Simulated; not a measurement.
# Optical response of a layer of CdH2O2 (model structure), part 2 of 2

A sheet has no bulk dielectric constant, so the results for CdH2O2 (model structure) are given per area. The structure is a model built here, which may or may not match a known phase.

DFT, PBE, plane-wave PAW, default files, scalar-relativistic, independent-particle optical response without local fields.

So far: Starting point; Relaxation.

### Step 3. Ground state and bands

First the ground state: is it a metal or has it a gap?

This step: DFT, PBE, plane-wave PAW, default files, scalar-relativistic, ground state.

The cell differs from the one that the last finished run ended in (c 32.186 → 19.120 Å).

Contents of input.yaml:

```yaml
crystal:
  lattice:
    - [3.5746948391, 0.0618993027, 0.0]
    - [1.7294592743, 3.1290965685, 0.0]
    - [0.0, 0.0, 19.12]
  atoms:
    - { symbol: Cd, position: [0.0886082226, -0.0886082226, 0.5] }
    - { symbol: O, position: [0.4220220728, 0.2448093028, 0.4428321526] }
    - { symbol: O, position: [0.7551906972, 0.5779779272, 0.5571678474] }
    - { symbol: H, position: [0.4217743189, 0.2445333115, 0.3921925018] }
    - { symbol: H, position: [0.7554666885, 0.5782256811, 0.6078074982] }
kpoints:
  mp_grid: { grid: [9, 9, 1] }
  band_path:
    path:
      - [0.0, 0.0, 0.0]
      - [0.33359709, -0.33359709, 0.0]
      - [0.66640291, 0.33359709, 0.0]
      - [0.5, 0.5, 0.0]
      - [0.0, 0.0, 0.0]
    npoints: 15
scf:
  occupations: { method: fermi_dirac, width: 0.05 }
  n_extra_bands: 9
hamiltonian:
  xc: pbe
  pseudopotentials: { kind: paw }
output:
  forces: true
  stress: true
  populations: true
  write_bands: true
  write_density: true
  write_potential: true
  elf: true
  volumetric_format: npy
```

Run with:

```sh
> dft run input.yaml --threads 4 --pin off --max-ram 8192MiB --backend cpu --events-out ev --progress --plain --runs-dir out
```

Numbers of over 12 decimals in the logs are rounded to 6 here.

What it wrote:

```text
Warning: at least one further symmetry operation maps every atom of the structure, as the run holds it, onto an atom to within 2.29e-5 (fractional), and is not used: no operation is sought that the atoms, as the run holds them, miss by more than 2.00e-5, twice crystal.symmetry.tolerance (1.0e-5). The run uses 2 unitary operations. The run imposes no operation that its atoms and lattice do not hold. Figures that only  [...]
[...]
Crystal: 5 atoms, lattice volume = 211.821 Å³
Basis set: ecut = 420 eV, 4077 PW (Γ), exchange–correlation on 48×48×256 points (8 copies of the dense FFT grid, shifted against one another)
Bands: 26, of which v1, the nominal top of the filled ones, is band 17 counted from 1 (16 counted from 0)
Symmetry: 2 space group operations
k-points: 25 of 81 (time reversal used)
[...]
SCF iter   1: F=—  HF=-9421.173144 eV  |F-HF|=—  |Δ(HF+E_count)|=         —  Δρ=1.68e-3  dr2=7.67e-3  ethr=1.77e-3  ⟨swp⟩=6.4  Hψ=3318  notcnv=0  defer=5
[...]
SCF iter   7: F=-9421.171287 eV  HF=-9421.171287 eV  |F-HF|=2.52e-9  |Δ(HF+E_count)|=   9.04e-8  Δρ=2.67e-6  dr2=1.03e-8  ethr=2.33e-10  ⟨swp⟩=9.8  Hψ=4292  notcnv=0
SCF 1 converged in 7 iterations: F = -9421.171287 eV  dr2 = 1.03e-8
[...]
NSCF: frozen V_eff on 61 k-points
WARN: The output density's exchange-correlation potential varies sharply where the density is thin. Do not read a vacuum level from v_tot or v_xc, or from such a field of the output density. On a cell that repeats whose density bears no net charge and no dipole along the vacuum's axis use v_es (v_loc + v_h of the components); under efield.dipole_correction with no amplitude use v_es + v_field, which holds any externa [...]
SCF converged after 7 iterations
an eigenvalue changed by more than its tolerance at an iteration that met the thresholds in force, so the SCF went on 1 time: the last check found none over its tolerance
Free energy (F): -9421.171287 eV
[...]
Internal energy: -9421.171287 eV  (E = F + TS)
E sigma→0 (E₀):  -9421.171287 eV
Fermi energy:    -0.908691 eV
[...]
--- Forces (eV/Å), atoms counted from 1 ---
  atom   1  Cd    -0.00002086     0.00003468    -0.00000000
  atom   2  O     -0.00000087    -0.00006709    -0.00058120
  atom   3  O      0.00005968    -0.00003066     0.00058120
  atom   4  H      0.00013511     0.00012427     0.00095575
  atom   5  H     -0.00017309    -0.00006115    -0.00095575
  max |Σ_I F_I| component: 4.09e-8 eV/Å
--- Stress (GPa, compression-positive) ---
        0.010317       0.008156      -0.000424
        0.008156       0.001667      -0.000255
       -0.000424      -0.000255      -0.001339
  P = ⅓ Tr σ = 0.0035 GPa (0.035 kbar)
--- Band table (eV; the first three rows and the last of 25) ---
  k-point 0: bands = [... 13 lower, -3.0240, -3.0208, -2.1288, -2.1264, 0.1660, 1.4089, 2.2907, 3.1079, ... 5 higher]
  k-point 1: bands = [... 13 lower, -3.3506, -3.0832, -2.3693, -2.1490, 0.5698, 1.6240, 2.4947, 3.2936, ... 5 higher]
  k-point 2: bands = [... 13 lower, -3.9658, -3.2812, -2.9427, -2.1696, 1.4764, 2.1927, 3.0907, 3.8217, ... 5 higher]
  k-point 24: bands = [... 13 lower, -4.7191, -4.0988, -3.6268, -2.3237, 4.2004, 4.2953, 5.3511, 5.4530, ... 5 higher]
--- Löwdin populations: 5 sites ---
  site symbol       q [e]
     0     Cd     18.5507
     1      O      6.9750
     2      O      6.9750
     3      H      0.6150
     4      H      0.6150
  spilling = 0.007918 (of n_electrons = 34.000000)
```

It took 4.4 s on 4 threads of Intel Xeon Platinum 8488C (Sapphire Rapids), shared host; peak memory 0.65 GiB; 17 s of CPU time.

Read-outs, printed or worked out from the files:

| Property | Result |
| --- | --- |
| free energy | -9421.1713 eV |
| Fermi energy | -0.9087 eV |
| gap by band count | 2.292 eV |
| electrons | 34 |
| symmetry operations | 2 |
| gap on the k-mesh | 2.292 eV |
| gap on the path | 2.292 eV |
| least direct gap on the path | 2.292 eV |

There is a gap, 2.29 eV on the path, so no carriers' term is needed.

The electronic bands at the labelled points (eV, zero at the Fermi level; v1 is the highest filled band, c1 the lowest empty one):

| point | v4 | v3 | v2 | v1 | c1 | c2 | c3 | c4 |
| --- | --- | --- | --- | --- | --- | --- | --- | --- |
| Γ | -2.12 | -2.11 | -1.22 | -1.22 | 1.07 | 2.32 | 3.20 | 4.02 |
| X | -4.34 | -2.81 | -2.27 | -2.26 | 5.81 | 6.24 | 6.25 | 7.08 |
| A1 | -4.34 | -2.81 | -2.27 | -2.26 | 5.81 | 6.24 | 6.25 | 7.08 |
| Y | -3.55 | -3.27 | -2.90 | -1.22 | 4.95 | 5.00 | 6.23 | 6.24 |
| Γ | -2.12 | -2.11 | -1.22 | -1.22 | 1.07 | 2.32 | 3.20 | 4.02 |

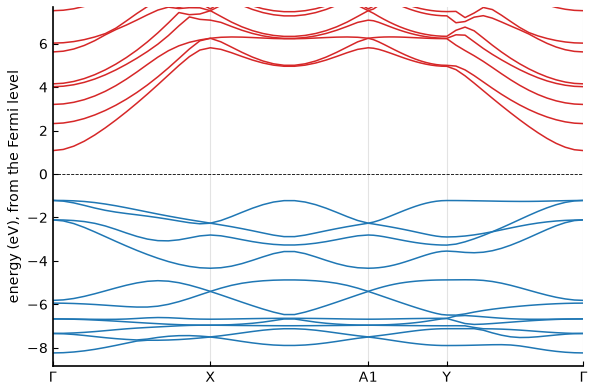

Electronic bands along the path; lines of filled and empty bands in two colours.

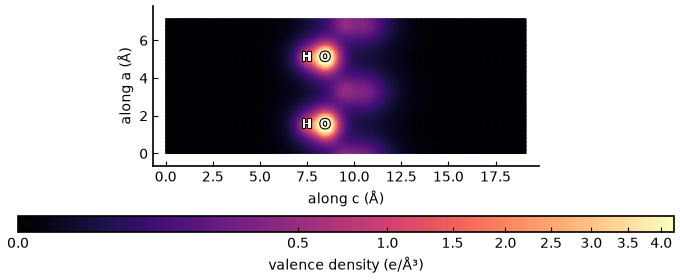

Valence density in the ca plane at fractional y = 0.245, with atoms of O and H within 0.2 Å of it. It is the smooth field of the valence electrons, not physical close to the nuclei. The colour scale is stretched toward low values.

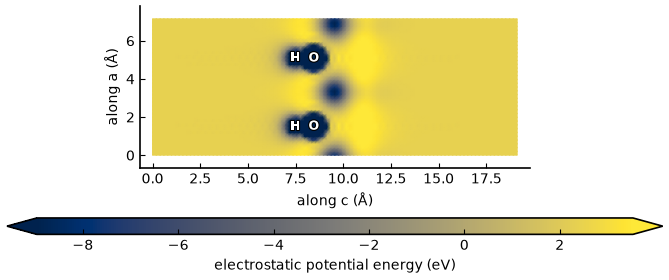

Electrostatic potential energy in the ca plane at fractional y = 0.245, with atoms of O and H within 0.2 Å of it. With pseudopotentials it is smooth inside the atoms' cores, unlike the true potential.

### Step 4. Spectrum

The spectrum is a sum over vertical transitions between filled and empty bands at the fixed density, so many empty bands are needed.

This step: DFT, PBE, plane-wave PAW, default files, scalar-relativistic, independent-particle optical response without local fields.

input.yaml, the sections that differ from step 3:

```yaml
kpoints:
  mp_grid: { grid: [9, 9, 1] }
scf:
  occupations: { method: fixed }
output:
  optics:
    e_range: [0, 12]
    de: 0.05
    sigma: 0.1
    nscf_kmesh: { grid: [12, 12, 1] }
    bands: { spectra_wanted_up_to: 12 }
# crystal, hamiltonian: as in step 3
```

What it wrote:

```text
[...]
Crystal: 5 atoms, lattice volume = 211.821 Å³
Basis set: ecut = 420 eV, 4077 PW (Γ)
Bands: 22, of which v1, the nominal top of the filled ones, is band 17 counted from 1 (16 counted from 0)
Symmetry: 2 space group operations
k-points: 25 of 81 (time reversal used)
[...]
SCF iter   1: F=—  HF=-9421.173544 eV  |F-HF|=—  |Δ(HF+E_count)|=         —  Δρ=1.72e-3  dr2=7.69e-3  ethr=1.77e-3  ⟨swp⟩=4.9  Hψ=2271  notcnv=0  defer=64
[...]
SCF iter  10: F=-9421.171403 eV  HF=-9421.171403 eV  |F-HF|=7.28e-12  |Δ(HF+E_count)|=  3.64e-12  Δρ=1.56e-8  dr2=3.97e-13  ethr=1.00e-12  ⟨swp⟩=10.2  Hψ=2498  notcnv=0
SCF 1 converged in 10 iterations: F = -9421.171403 eV  dr2 = 3.97e-13
[...]
output.optics: what the bands over the 46 summed would add to eps1, eps2 and the energy-loss function is held between a lower and an upper bound (10 Lanczos steps). eps1, eps2 and their loss function (loss_summed_bands) are given on every row as the summed bands alone make them. Along an axis, on a row where the two bounds hold the loss function to about 1 % of the greater of itself and 0.5 % of |1/eps|, its cell (loss_completed) is given, with the completed eps1 and eps2 that it is formed of (a cell that is left empty reads nan in the table and null in the record). The two bounds hold it so along every axis on all 241 rows up to 12.000 eV. [rest of the remark cut]
SCF converged after 10 iterations
Free energy (F): -9421.171403 eV
[...]
Internal energy: -9421.171403 eV  (E = F + TS)
E sigma→0 (E₀):  -9421.171403 eV
Fermi energy:    -2.126359 eV
[...]
--- Band table (eV; the first three rows and the last of 25) ---
  k-point 0: bands = [... 13 lower, -3.0240, -3.0208, -2.1288, -2.1264, 0.1663, 1.4106, 2.2781, 3.0905, ... 1 higher]
  k-point 1: bands = [... 13 lower, -3.3506, -3.0832, -2.3693, -2.1489, 0.5702, 1.6258, 2.4817, 3.2765, ... 1 higher]
  k-point 2: bands = [... 13 lower, -3.9658, -3.2812, -2.9427, -2.1696, 1.4769, 2.1945, 3.0778, 3.8048, ... 1 higher]
  k-point 24: bands = [... 13 lower, -4.7191, -4.0988, -3.6268, -2.3237, 4.2007, 4.2961, 5.3524, 5.4541, ... 1 higher]
```

Elapsed: 19 s, on 4 threads; peak memory 1.1 GiB; 73 s of CPU time.

This step gave:

| Quantity | Value |
| --- | --- |
| static polarisability along x | 1.011 Å |
| onset (0.5 % absorbance, or the direct gap if higher) | 3.091 eV |
| strongest absorbance peak | 11.68 eV |
| peak absorbance | 6.650 % |
| least direct gap on the mesh | 2.293 eV |
| bands summed | 46 |
| spectra valid up to | 16.75 eV |
| program's estimate of the k-sum error in Im epsilon | 0.19 % |
| electrons in the f-sum | 8.285 |

The absorbance of the free sheet, E ∥ x or y has structure finer than the step of the table below, so its rows give means over 1 eV, whole bins alone (the curve runs from 0 to 12 eV). Peaks (eV: height): 3.6: 2.73, 7.8: 5.88, 10.4: 6.08, 11.7: 6.63.

Table of absorbance of the free sheet, E ∥ x or y by photon energy; means over each step:

| photon energy (eV) | absorbance of the free sheet, E ∥ x or y (%) |
| --- | --- |
| 1 | 0 |
| 2 | 0.0130 |
| 3 | 0.879 |
| 4 | 2.32 |
| 5 | 1.82 |
| 6 | 2.66 |
| 7 | 3.21 |
| 8 | 4.57 |
| 9 | 3.93 |
| 10 | 4.19 |
| 11 | 4.18 |

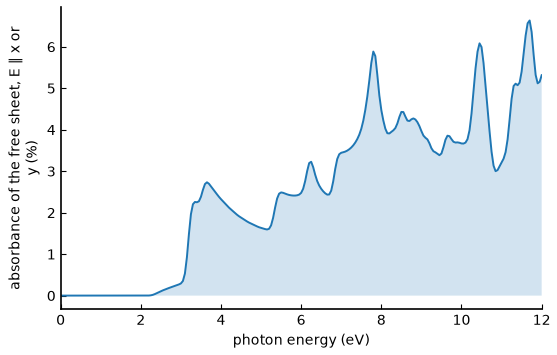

Absorbance of the free sheet, E ∥ x or y against photon energy.

The Im polarisability per area, E ∥ x or y has structure finer than the step of the table below, so its rows give means over 0.5 eV, whole bins alone (the curve runs from 0 to 12 eV). Peaks (eV: height): 3.65: 1.21, 6.25: 0.838, 7.80: 1.26, 10.45: 0.974, 11.70: 0.955.

Table of Im polarisability per area, E ∥ x or y by photon energy; means over each step:

| photon energy (eV) | Im polarisability per area, E ∥ x or y (Å) |
| --- | --- |
| 1.5 | 0 |
| 2.0 | 4.0e-4 |
| 2.5 | 0.0627 |
| 3.0 | 0.289 |
| 3.5 | 1.12 |
| 4.0 | 0.943 |
| 4.5 | 0.674 |
| 5.0 | 0.528 |
| 5.5 | 0.676 |
| 6.0 | 0.712 |
| 6.5 | 0.666 |
| 7.0 | 0.764 |
| 7.5 | 0.923 |
| 8.0 | 0.976 |
| 8.5 | 0.814 |
| 9.0 | 0.724 |
| 9.5 | 0.615 |
| 10.0 | 0.615 |
| 10.5 | 0.814 |
| 11.0 | 0.508 |
| 11.5 | 0.820 |

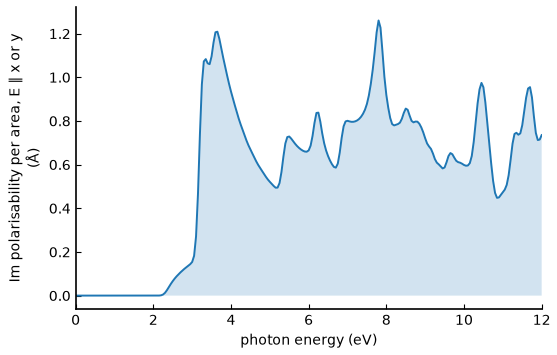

Im polarisability per area, E ∥ x or y against photon energy.

Table of Re polarisability per area, E ∥ x or y by photon energy:

| photon energy (eV) | Re polarisability per area, E ∥ x or y (Å) |
| --- | --- |
| 0 | 1.01 |
| 1 | 1.04 |
| 2 | 1.17 |
| 3 | 1.67 |
| 4 | 0.742 |
| 5 | 0.739 |
| 6 | 0.795 |
| 7 | 0.748 |
| 8 | 0.216 |
| 9 | 0.211 |
| 10 | 0.361 |
| 11 | 0.349 |
| 12 | 0.235 |

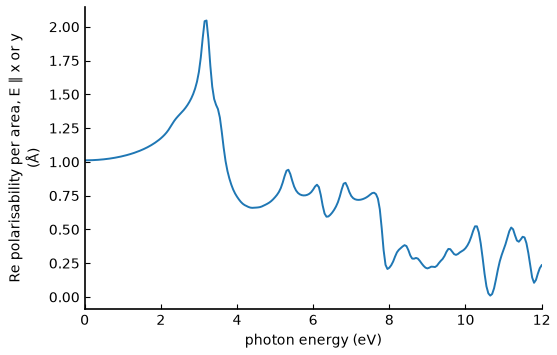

Re polarisability per area, E ∥ x or y against photon energy.

### Step 5. Static response with local fields

Perturbation theory gives the static response with local fields and the functional's kernel, and it needs no empty bands.

This step: DFT, PBE, plane-wave PAW, default files, scalar-relativistic, static field response by perturbation theory with local fields.

input.yaml: that of step 4 with these lines changed.

```diff
@@ -11,2 +11,3 @@
     - { symbol: H, position: [0.7554666885, 0.5782256811, 0.6078074982] }
+  periodic: [true, true, false]
 kpoints:
@@ -18,8 +19,2 @@
   pseudopotentials: { kind: paw }
-output:
-  optics:
-    e_range: [0, 12]
-    de: 0.05
-    sigma: 0.1
-    nscf_kmesh: { grid: [12, 12, 1] }
-    bands: { spectra_wanted_up_to: 12 }
+dielectric: {}
```

What it wrote:

```text
[...]
Warning: crystal.symmetry: narrowed to the stabiliser of the run's FFT grids — unitary ops 2 → 1. A dielectric: run reduces its k-points by its symmetry operations and, unless it solves one direction alone, fills in the field directions that it does not solve by them, which is exact only for operations that map its FFT grids onto themselves: under any other, a row that it fills in would bear another direction's share of the grids' error, or an atom's Born charges a like atom's. Excluded: 1 operation. The run can therefore solve more perturbations, solve them on more k-points, or both, and cost more. [rest of the remark cut]
[...]
Crystal: 5 atoms, lattice volume = 355.012 Å³
Basis set: ecut = 420 eV, 6817 PW (Γ), exchange–correlation on 48×48×432 points (8 copies of the dense FFT grid, shifted against one another)
Bands: 22, of which v1, the nominal top of the filled ones, is band 17 counted from 1 (16 counted from 0)
Symmetry: 2 space group operations
k-points: 41 of 81 (irreducible under 1 space group operation, time reversal used)
[...]
SCF iter   1: F=—  HF=-9421.171589 eV  |F-HF|=—  |Δ(HF+E_count)|=         —  Δρ=1.30e-3  dr2=7.86e-3  ethr=1.77e-3  ⟨swp⟩=5.7  Hψ=3894  notcnv=0  defer=122
[...]
SCF iter   9: F=-9421.171210 eV  HF=-9421.171210 eV  |F-HF|=1.20e-10  |Δ(HF+E_count)|=  3.93e-10  Δρ=1.02e-7  dr2=2.11e-11  ethr=1.00e-12  ⟨swp⟩=14.5  Hψ=5532  notcnv=0
SCF 1 converged in 9 iterations: F = -9421.171210 eV  dr2 = 2.11e-11
[...]
DFPT response loops at Γ: preconditioner auto → none (the input reference at scf.mixing.eps_inf says where Resta's filter doesn't serve); β = 0.50; Broyden in place of MSR1
── the response to a field inside a basis, on 10×10×1 k-points: an SCF that follows is theirs, and a resumed run solves both again ──
Bands: 18, of which v1, the nominal top of the filled ones, is band 17 counted from 1 (16 counted from 0)
k-points: 50 of 100 (irreducible under 1 space group operation, time reversal used)
[...]
Eigensolver: Dense (50 Hₖ)
SCF iter   1: F=—  HF=-9421.168662 eV  |F-HF|=—  |Δ(HF+E_count)|=         —  Δρ=1.99e-4  dr2=2.92e-5  ethr=1.00e-1
[...]
SCF iter   4: F=-9421.168674 eV  HF=-9421.168674 eV  |F-HF|=9.85e-9  |Δ(HF+E_count)|=   6.25e-7  Δρ=3.70e-6  dr2=1.95e-8  ethr=1.12e-8
SCF 1 converged in 4 iterations: F = -9421.168674 eV  dr2 = 1.95e-8
[...]
SCF converged after 9 iterations
Free energy (F): -9421.171210 eV
[...]
Internal energy: -9421.171210 eV  (E = F + TS)
E sigma→0 (E₀):  -9421.171210 eV
Fermi energy:    -4.513741 eV
[...]
--- Band table (eV; the first three rows and the last of 41) ---
  k-point 0: bands = [... 13 lower, -5.4115, -5.4082, -4.5162, -4.5137, -2.2213, -0.9833 (-0.9833°), -0.0266 (-0.0519°?), 0.2398, ... 1 higher]
  k-point 1: bands = [... 13 lower, -5.7380, -5.4707, -4.7567, -4.5364, -1.8174, -0.7686 (-0.7686°), 0.1770 (0.1491°?), 0.4386, ... 1 higher]
  k-point 2: bands = [... 13 lower, -6.3532, -5.6686, -5.3301, -4.5571, -0.9105 (-0.9104°), -0.1998 (-0.1998°), 0.7696 (0.7390°?), 1.0221, ... 1 higher]
  k-point 40: bands = [... 13 lower, -7.1106, -6.4842, -6.0126, -4.7084, 1.8098, 1.9028, 2.9576, 3.0576, ... 1 higher]
  ° read free of the cell's end (the report's vacuum.weakly_bound_levels)
  °? not known for the slab's own: over its row's bound_up_to_ev there, or no deeper under its free states than its continued_xc_part_ev in size
--- Dielectric response (ions clamped): 3 representative field directions + reference, inside a basis on a mesh of 100 k-points (Σ response iterations 18) ---
  ε∞ (high-frequency dielectric tensor):
        1.385875    -0.000070    -0.000053
       -0.000070     1.385949    -0.000032
       -0.000053    -0.000032     1.108002
  α∞ (the layer's polarisability for a field applied outside it; Å, Gaussian; ε∞ is over the cell's 32.045 Å):
        0.984007    -0.000179    -0.000136
       -0.000179     0.984197    -0.000082
       -0.000136    -0.000082     0.275414
  Born effective charges Z* (e; rows j = field, columns β = displacement):
    site 0:
         2.53333   -0.00080    0.00010
        -0.00080    2.53418    0.00006
        -0.00026   -0.00016    0.62280
    site 1:
        -1.48231    0.00006    0.00053
         0.00003   -1.48252    0.00048
         0.00031    0.00022   -0.34907
    site 2:
        -1.48243    0.00010    0.00067
         0.00013   -1.48239    0.00024
         0.00034    0.00017   -0.34907
    site 3:
         0.21571    0.00033   -0.00062
         0.00031    0.21536   -0.00045
        -0.00019   -0.00013    0.03768
    site 4:
         0.21570    0.00031   -0.00068
         0.00033    0.21537   -0.00034
        -0.00020   -0.00010    0.03768
  Z* charge neutrality: 3.545e-3 e pre-enforcement
  solved inside a basis spanned on kpoints, on 10×10×1 k-points, its susceptibility summed on 14×14×1: ε∞ is read to err by 2.1e-3, Z* by 2.2e-2 e (field_mesh: kpoints solves on kpoints); Z* is corrected for what the basis lacks
```

The job ended after 41 s (4 threads; peak memory 1.9 GiB).

Read-outs, printed or worked out from the files:

| Quantity | Value |
| --- | --- |
| static polarisability along x | 0.984 Å |

Polarisability per area with local fields (Å):

```
 0.9840 -0.0002 -0.0001
-0.0002  0.9842 -0.0001
-0.0001 -0.0001  0.2754
```

Diagonal elements. Born, by row:

| atom | Z*xx (e) | Z*yy (e) | Z*zz (e) |
| --- | --- | --- | --- |
| Cd1 | 2.533 | 2.534 | 0.623 |
| O2 | -1.482 | -1.483 | -0.349 |
| O3 | -1.482 | -1.482 | -0.349 |
| H4 | 0.216 | 0.215 | 0.038 |
| H5 | 0.216 | 0.215 | 0.038 |

The principal values of the polarisability per area with local fields are 0.2754, 0.9839 and 0.9843 Å.

### Step 6. Outcome

* gap on the path: 2.29 eV
* least direct gap on the path: 2.29 eV
* static polarisability along x: 1.01 Å
* onset (0.5 % absorbance, or the direct gap if higher): 3.09 eV
* strongest absorbance peak: 11.7 eV
* peak absorbance: 6.65 %
* static polarisability along x (static response with local fields): 0.984 Å

In words: At this level (PBE, independent particles) the CdH2O2 sheet has a static in-plane polarisability of 1.01 Å (0.98 Å with local fields) and absorbs 0.0 % of green light at normal incidence. The gap on the path is direct, 2.29 eV. The absorbance passes 0.5 % only at 3.09 eV, 0.80 eV above the least direct gap: the lowest transitions are weak or forbidden for this polarisation, or few states take part. In the base run the highest peak of the absorbance is 6.7 % of normally incident light, at 11.68 eV (E ∥ x, up to 12 eV). With local fields and the functional's kernel the static response is 0.984 against 1.01 for independent particles (-3 %). In the base spectrum excitons and phonon-assisted transitions are missing, and so are local fields; PBE gaps are as a rule too small, which pulls the onset down and the polarisability up. In the base run ε includes the program's bounded estimate of what the bands above those summed add. In the base run the cell is 19.1 Å high, and the in-plane polarisability is (ε − 1) times that height over 4π; a run in another cell uses its own height.

[Logs are printed without paths, hosts, clocks, repeated set-up lines and the standing remarks that a program may print on its own settings, such as how far it seeks lower states.]

[Hosts, paths, dates, database ids (printed as entryN), source tags and the programs' standing remarks are cut or masked in the printed files.]
